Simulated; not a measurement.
**SiPNH (doublet): correlated methods under varied settings at a displaced geometry (v1)**

What do other methods and options give for SiPNH (doublet) at this geometry, and how long do they take?

The runs use an electronic-structure code, Gaussian basis; the settings change from run to run.

27 further runs of the same task are left out: 2 for a known fault of the program, 11 that didn't finish, 14 set aside as unsound or not needed. Runs told in other sessions of the task aren't counted.

## Step 1: What is computed

The geometry is a PBE0/def2-TZVP stationary point (not a proven minimum) with its atoms shifted at random (size 0.040 Å).

4 atoms, charge 0, spin multiplicity 2.

Atoms are counted from 1 here; the program's logs count them from 0.

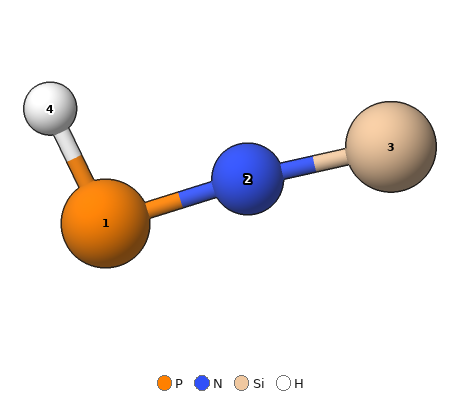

The structure; phosphorus orange, nitrogen blue, silicon light orange, hydrogen white; atoms are numbered from 1 in the order of the file.

## Step 2: CCSD on ROHF/STO-3G

The input, in.yaml:

```yaml
crystal:
  periodic: [false, false, false]
  atoms:
    - {symbol: P, position_ang: [-0.016955, -0.100698, 1.543593]}
    - {symbol: N, position_ang: [-0.017788, 0.038834, -0.097377]}
    - {symbol: Si, position_ang: [0.030176, 0.046011, -1.720591]}
    - {symbol: H, position_ang: [-0.072601, 1.272722, 1.861921]}
basis:
  gaussian: {orbitals: STO-3G}
magnetization: {spin_polarized: false, initial_magnetization: 1}
correlation: {method: ccsd, electrons: valence, diis_vectors: 2}
scf: {omitted_lower_state_checks: [cluster_reference]}
```

On the command line:

```bash
$ dft run in.yaml --threads 1 --pin off --events-out ev --progress --plain --max-ram 2393MiB
```

Standard output:

```text
Functional definition: HF
  name "HF"
  cite "Fock, Z. Phys. 61, 126 (1930) doi:10.1007/BF01340294"
  parent pbe
  exchange = exact_x
  correlation = 0
these checks for a lower state are left out or cut short: cluster_reference
269 factors; integrals over basis functions are off by at most 2.0e-5 eV
mean field evaluation 1: about -18413.5871 eV, gradient 2.3e1 eV
mean field evaluation 2: about -18413.6370 eV, gradient 2.3e1 eV
mean field evaluation 4: about -18415.6445 eV, gradient 1.2e0 eV
mean field evaluation 8: about -18415.6961 eV, gradient 1.2e-3 eV
mean field evaluation 16: about -18413.2565 eV, gradient 2.7e0 eV
mean field -18415.69504562 eV, -676.7643103201 hartree, gradient 7.8e-7 eV, S^2 0.750000; 1 other end points of the search recorded, 0 dependent functions left out
11 core orbitals not correlated: weight in the atoms' cores, before any rotation towards them, 1.000 or more for the frozen orbitals, at most 0.000 for the correlated occupied ones
reference -18415.69504562 eV, -676.7643103201 hartree; 8, 7 occupied and 5, 6 virtual orbitals, 269 factors
second order -4.57531526 eV of doubles, -0.03397181 eV of singles
cycle   1  -4.14268585 eV  change    4.7e-1 eV  update   2.0e-1
cycle   2  -4.64681782 eV  change   -5.0e-1 eV  update   8.4e-2
cycle   3  -4.78754229 eV  change   -1.4e-1 eV  update   3.5e-2
cycle   4  -4.80911587 eV  change   -2.2e-2 eV  update   1.4e-2
cycle   5  -4.82040127 eV  change   -1.1e-2 eV  update   8.5e-3
cycle   6  -4.82744065 eV  change   -7.0e-3 eV  update   4.8e-3
cycle   7  -4.82436078 eV  change    3.1e-3 eV  update   2.2e-3
cycle   8  -4.82739900 eV  change   -3.0e-3 eV  update   1.4e-3
cycle   9  -4.82606878 eV  change    1.3e-3 eV  update   6.1e-4
cycle  10  -4.82589652 eV  change    1.7e-4 eV  update   3.7e-4
cycle  11  -4.82514526 eV  change    7.5e-4 eV  update   2.2e-4
cycle  12  -4.82524484 eV  change   -1.0e-4 eV  update   1.3e-4
cycle  13  -4.82509717 eV  change    1.5e-4 eV  update   9.2e-5
cycle  14  -4.82514931 eV  change   -5.2e-5 eV  update   5.4e-5
cycle  15  -4.82511482 eV  change    3.4e-5 eV  update   3.4e-5
cycle  16  -4.82515500 eV  change   -4.0e-5 eV  update   2.3e-5
cycle  17  -4.82513208 eV  change    2.3e-5 eV  update   1.6e-5
cycle  18  -4.82513687 eV  change   -4.8e-6 eV  update   1.1e-5
WARN: the results are in doubt because among natural orbitals full CI differs from the method by -0.245 eV
Total energy: -18420.52018249 eV, -676.9416308295 hartree
In doubt: among natural orbitals full CI differs from the method by -0.245 eV
Checks for a lower state left out: cluster_reference
```

Run time: 0.33 s. Hardware: 1 thread of Arm Neoverse V1, shared host.

From the report: correlation -4.8251 eV; T1 0.042; largest double amplitude 0.11. The program marks this result as in doubt; its last lines say why.

## Step 3: MP2 on UHF/cc-pVDZ

The input, in.yaml:

```yaml
crystal:
  periodic: [false, false, false]
  atoms:
    - {symbol: P, position_ang: [-0.016955, -0.100698, 1.543593]}
    - {symbol: N, position_ang: [-0.017788, 0.038834, -0.097377]}
    - {symbol: Si, position_ang: [0.030176, 0.046011, -1.720591]}
    - {symbol: H, position_ang: [-0.072601, 1.272722, 1.861921]}
basis:
  gaussian: {orbitals: cc-pVDZ}
magnetization: {spin_polarized: true, initial_magnetization: 1}
correlation: {method: mp2, electrons: valence}
```

Same command.

Standard output:

```text
Functional definition: HF
  name "HF"
  cite "Fock, Z. Phys. 61, 126 (1930) doi:10.1007/BF01340294"
  parent pbe
  exchange = exact_x
  correlation = 0
557 factors; integrals over basis functions are off by at most 1.3e-3 eV
mean field evaluation 1: about -18627.6836 eV, gradient 2.3e1 eV
mean field evaluation 2: about -18627.7280 eV, gradient 2.3e1 eV
mean field evaluation 4: about -18630.5511 eV, gradient 2.6e0 eV
mean field evaluation 8: about -18630.6894 eV, gradient 4.6e-1 eV
mean field evaluation 16: about -18630.7409 eV, gradient 3.6e-4 eV
mean field evaluation 32: about -18630.3654 eV, gradient 2.9e0 eV
mean field -18630.74086767 eV, -684.6670985170 hartree, gradient 8.0e-6 eV, S^2 0.926323; 4 other end points of the search recorded, 0 dependent functions left out
11 core orbitals not correlated: weight in the atoms' cores, before any rotation towards them, 1.000 or more for the frozen orbitals, at most 0.000 for the correlated occupied ones
reference -18630.74086767 eV, -684.6670985170 hartree; 8, 7 occupied and 36, 37 virtual orbitals, 557 factors
second order -9.15393639 eV of doubles, -0.00000000 eV of singles
Total energy: -18639.89480406 eV, -685.0034994746 hartree
```

It took 1.2 s on 1 thread of Arm Neoverse V1, shared host.

From the report: ⟨S²⟩ of the determinant 0.926 (pure doublet: 0.75).

## Step 4: BCCD(T) on ROHF/6-31G

in.yaml, as its differences from that of step 3:

```diff
@@ -8,4 +8,6 @@
 basis:
-  gaussian: {orbitals: cc-pVDZ}
-magnetization: {spin_polarized: true, initial_magnetization: 1}
-correlation: {method: mp2, electrons: valence}
+  gaussian: {orbitals: 6-31G}
+magnetization: {spin_polarized: false, initial_magnetization: 1}
+correlation: {method: bccd_t, electrons: outside_noble_gas}
+scf: {lower_state_search: off}
+output: {forces: true}
```

Launched as before.

Standard output:

```text
Functional definition: HF
  name "HF"
  cite "Fock, Z. Phys. 61, 126 (1930) doi:10.1007/BF01340294"
  parent pbe
  exchange = exact_x
  correlation = 0
these checks for a lower state are left out or cut short: starts, cluster_reference, orbital_swaps, neighbouring_geometries, increment
444 factors; integrals over basis functions are off by at most 2.4e-4 eV
mean field evaluation 1: about -18624.4784 eV, gradient 3.2e1 eV
mean field evaluation 2: about -18624.4847 eV, gradient 3.2e1 eV
mean field evaluation 4: about -18627.0873 eV, gradient 2.7e0 eV
mean field evaluation 8: about -18627.1529 eV, gradient 4.3e-3 eV
mean field -18627.15294153 eV, -684.5352446634 hartree, gradient 6.1e-6 eV, S^2 0.750000; 0 other end points of the search recorded, 0 dependent functions left out
11 core orbitals not correlated: weight in the atoms' cores, before any rotation towards them, 1.000 or more for the frozen orbitals, at most 0.000 for the correlated occupied ones
reference -18627.15294153 eV, -684.5352446634 hartree; 8, 7 occupied and 18, 19 virtual orbitals, 444 factors
second order -5.94071351 eV of doubles, -0.04212129 eV of singles
cycle   1  -5.78566236 eV  change    2.0e-1 eV  update   1.5e-1
cycle   2  -6.14573633 eV  change   -3.6e-1 eV  update   6.9e-2
cycle   3  -6.28469316 eV  change   -1.4e-1 eV  update   3.6e-2
cycle   4  -6.30178280 eV  change   -1.7e-2 eV  update   1.6e-2
cycle   5  -6.30377781 eV  change   -2.0e-3 eV  update   1.0e-2
cycle   6  -6.30489119 eV  change   -1.1e-3 eV  update   5.1e-3
cycle   7  -6.30354293 eV  change    1.3e-3 eV  update   3.0e-3
cycle   8  -6.30388183 eV  change   -3.4e-4 eV  update   1.2e-3
cycle   9  -6.30423408 eV  change   -3.5e-4 eV  update   4.3e-4
cycle  10  -6.30438710 eV  change   -1.5e-4 eV  update   2.1e-4
cycle  11  -6.30436519 eV  change    2.2e-5 eV  update   1.1e-4
cycle  12  -6.30437418 eV  change   -9.0e-6 eV  update   4.8e-5
cycle  13  -6.30435720 eV  change    1.7e-5 eV  update   2.3e-5
cycle  14  -6.30436580 eV  change   -8.6e-6 eV  update   1.1e-5
cycle  15  -6.30435867 eV  change    7.1e-6 eV  update   5.5e-6
cycle  16  -6.30435662 eV  change    2.1e-6 eV  update   2.6e-6
cycle  17  -6.30435590 eV  change    7.1e-7 eV  update   9.3e-7
perturbative correction -0.32510745 eV, -0.0119474784 hartree
the calculation of the forces begins
Total energy: -18633.78240488 eV, -684.7788729480 hartree
Atom 0 at    -0.016955    -0.100698     1.543593 Å, force     0.025278    -1.528271     3.092470 eV/Å
Atom 1 at    -0.017788     0.038834    -0.097377 Å, force     0.030566     0.281704    -2.442312 eV/Å
Atom 2 at     0.030176     0.046011    -1.720591 Å, force    -0.002003    -0.003633    -0.962969 eV/Å
Atom 3 at    -0.072601     1.272722     1.861921 Å, force    -0.053840     1.250200     0.312812 eV/Å
Dipole moment:     0.005659     0.151384    -0.149454 e Å
Checks for a lower state left out: starts, cluster_reference, orbital_swaps, neighbouring_geometries, increment
```

Run time: 2.9 s. Hardware: 1 thread of Arm Neoverse V1, shared host.

From the report: correlation -6.6295 eV; largest double amplitude 0.07.

## Step 5: HF (UHF)/STO-3G

The input, in.yaml:

```yaml
crystal:
  periodic: [false, false, false]
  atoms:
    - {symbol: P, position_ang: [-0.016955, -0.100698, 1.543593]}
    - {symbol: N, position_ang: [-0.017788, 0.038834, -0.097377]}
    - {symbol: Si, position_ang: [0.030176, 0.046011, -1.720591]}
    - {symbol: H, position_ang: [-0.072601, 1.272722, 1.861921]}
basis:
  gaussian: {orbitals: STO-3G}
magnetization: {spin_polarized: true, initial_magnetization: 1}
hamiltonian: {xc: hf}
scf: {lower_state_search: full}
output: {forces: true, orbitals: {seedname: orbitals}}
```

The command is unchanged.

Standard output:

```text
Functional definition: HF
  name "HF"
  cite "Fock, Z. Phys. 61, 126 (1930) doi:10.1007/BF01340294"
  parent pbe
  exchange = exact_x
  correlation = 0
269 factors; integrals over basis functions are off by at most 2.0e-5 eV
mean field evaluation 1: about -18413.5358 eV, gradient 1.7e1 eV
mean field evaluation 2: about -18413.5860 eV, gradient 1.7e1 eV
mean field evaluation 4: about -18415.7286 eV, gradient 1.7e0 eV
mean field evaluation 8: about -18415.8793 eV, gradient 9.3e-1 eV
mean field evaluation 16: about -18416.1620 eV, gradient 1.4e-5 eV
mean field evaluation 32: about -18415.9370 eV, gradient 9.0e-1 eV
mean field evaluation 64: about -18403.1645 eV, gradient 1.8e1 eV
mean field evaluation 96: about -18415.7453 eV, gradient 3.6e-3 eV
mean field evaluation 128: about -18413.6383 eV, gradient 7.6e-1 eV
mean field evaluation 160: about -18414.3516 eV, gradient 1.7e-2 eV
mean field evaluation 192: about -18409.8013 eV, gradient 7.3e0 eV
mean field evaluation 224: about -18416.1620 eV, gradient 4.9e-5 eV
mean field evaluation 256: about -18408.6445 eV, gradient 1.4e1 eV
mean field -18416.16201977 eV, -676.7814713034 hartree, gradient 1.4e-5 eV, S^2 1.134596; 14 other end points of the search recorded, 0 dependent functions left out
the calculation of the forces begins
reference -18416.16201977 eV, -676.7814713034 hartree; 19, 18 occupied and 5, 6 virtual orbitals, 269 factors
Total energy: -18416.16201977 eV, -676.7814713034 hartree
Atom 0 at    -0.016955    -0.100698     1.543593 Å, force    -0.028792     0.077873     0.710556 eV/Å
Atom 1 at    -0.017788     0.038834    -0.097377 Å, force     0.140217     0.186325    -3.629405 eV/Å
Atom 2 at     0.030176     0.046011    -1.720591 Å, force    -0.118244    -0.028840     3.088672 eV/Å
Atom 3 at    -0.072601     1.272722     1.861921 Å, force     0.006819    -0.235359    -0.169823 eV/Å
Dipole moment:     0.002616     0.029817    -0.009748 e Å
```

Wall time 1 s (1 thread of Arm Neoverse V1, shared host).

From the report: ⟨S²⟩ of the determinant 1.135 (pure doublet: 0.75).

(Part 1 of 2 ends here.)
